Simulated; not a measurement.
# Ru_Al in Al₂O₃: formation energy and charge states

Ru on an Al site (Ru_Al) in Al₂O₃ (R3̄c), in a supercell of 80 atoms, by PBEsol. Formation energies are given with chemical potentials of the pure elements. For Al that is the Al-rich limit. Other conditions shift all charge states alike, by an amount that depends on the compounds of Ru too. Each straight piece belongs to one charge state, whose charge is the slope; dots mark the transition levels.

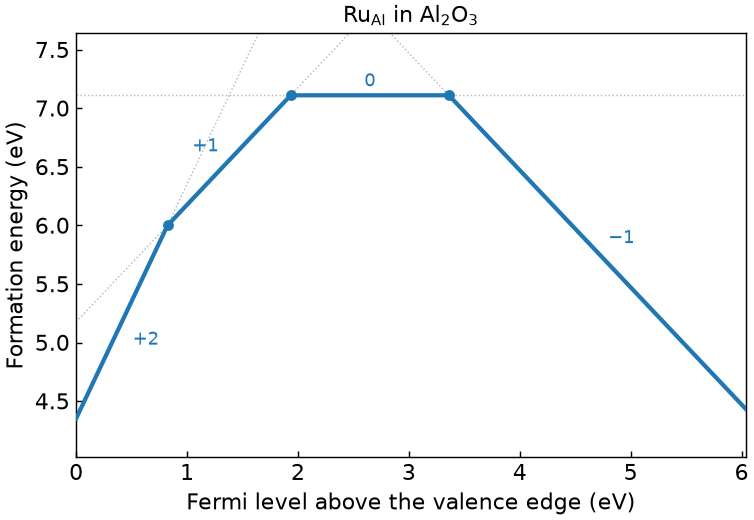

From the valence edge to the conduction edge the lowest charge state goes +2 → +1 → 0 → −1. The transition levels are ε(+2/+1) = 0.82 eV, ε(+1/0) = 1.93 eV and ε(0/−1) = 3.36 eV above the valence edge.

| charge state | formation energy at the valence edge (eV) | at the conduction edge (eV) |
| --- | --- | --- |
| +2 | 4.35 | 16.43 |
| +1 | 5.18 | 11.21 |
| 0 | 7.11 | 7.11 |
| −1 | 10.47 | 4.43 |

Charge states from +2 to −1 were run. The corrections for finite cell size reach 1.47 eV. The gap of 6.04 eV is that of PBEsol, which is as a rule too small; with a hybrid functional levels can move by an eV or more too. The chemical potential of Ru is that of the pure element; where a compound with the host's elements holds it more firmly, the true limit is lower, which raises all these energies alike and leaves the levels alone.

Values given without a source come from calculations.

Measured cost of this study's runs, whether or not they are used above, all on 4 threads of Arm Neoverse V2, shared host:

| run | level | formula | atoms | charge | k-mesh | cutoff | runs | wall time |
| --- | --- | --- | --- | --- | --- | --- | --- | --- |
| relaxation of atoms | PBEsol | Al31RuO48 | 80 | -1 to +1 | 1×1×1 | 420 eV | 2 | 38 to 61 s each |
| relaxation of atoms | PBEsol, spin-polarised | Al31RuO48 | 80 | -1 to +2 | 1×1×1 | 420 eV | 9 | 73 s to 6.8 min each |
| relaxation of atoms and bands | PBEsol | Al2O3 | 10 | 0 | 2×2×2 | 420 eV | 1 | 2.2 s |
| SCF, from a saved state | PBEsol | Al31RuO48 | 80 | -1 to +1 | 2×2×2 | 420 eV | 2 | 58 to 68 s each |
| SCF, from a saved state | PBEsol, spin-polarised | Al31RuO48 | 80 | 0 | 2×2×2 | 420 eV | 8 | 79 s to 2.8 min each |
| SCF and fields at the nuclei, from a saved state | PBEsol, spin-polarised | Al31RuO48 | 80 | -1 to +2 | 2×2×2 | 420 eV | 9 | 74 s to 3.5 min each |
| SCF and bands | PBEsol | Al2O3 | 10 | 0 | 4×4×4 | 420 eV | 1 | 2.5 s |
| place-levels (post-processing) | PBEsol | Al31RuO48 | 80 | 0 | – | – | 1 | 1.1 s |

Each time is that of one step. Some steps read the files of earlier runs, which need not all be listed here.
